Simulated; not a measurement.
# Ba on the Ge site in Ge₃N₄: how the atoms around it move

Ba on the Ge site in Ge₃N₄, a crystal with space group P6₃/m: charge state −2, in a supercell of 56 atoms. The atoms were relaxed with PBEsol.

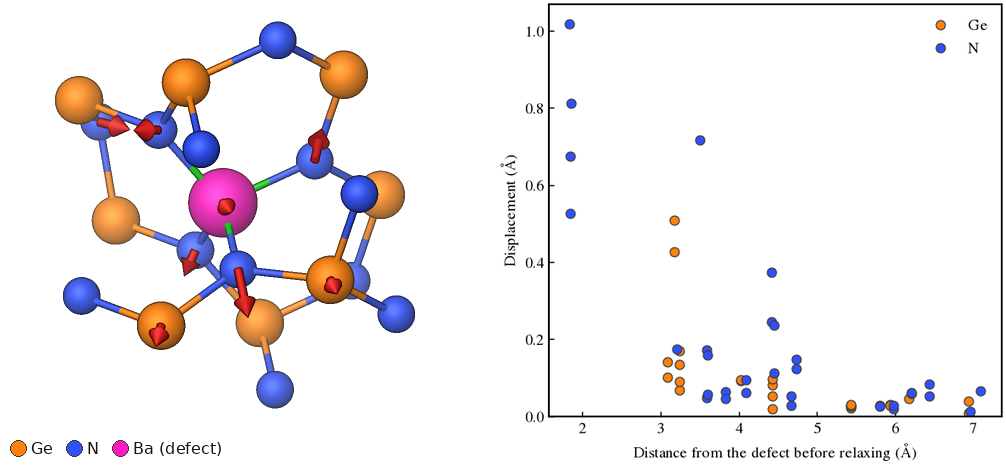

Left: the surroundings of the defect before relaxing, with arrows that show the displacements. Right: how far each other atom moves.

The nearest neighbours of the Ba atom are four N. Their distance from it grows from 1.84 to 2.45 Å on average. They don't all do so alike: afterwards they lie between 2.41 and 2.53 Å away. Ba itself leaves the site's centre by 0.43 Å. The largest displacement of another atom is 1.02 Å; beyond 4.0 Å, half the shortest distance between a defect and its periodic image, no atom moves by more than 0.38 Å.

Measured cost: 3.7 min on 4 threads of Arm Neoverse V1, shared host (relaxation of atoms, PBEsol, BaGe23N32, 56 atoms, charge -2, k-mesh 1×1×1, cutoff 420 eV).
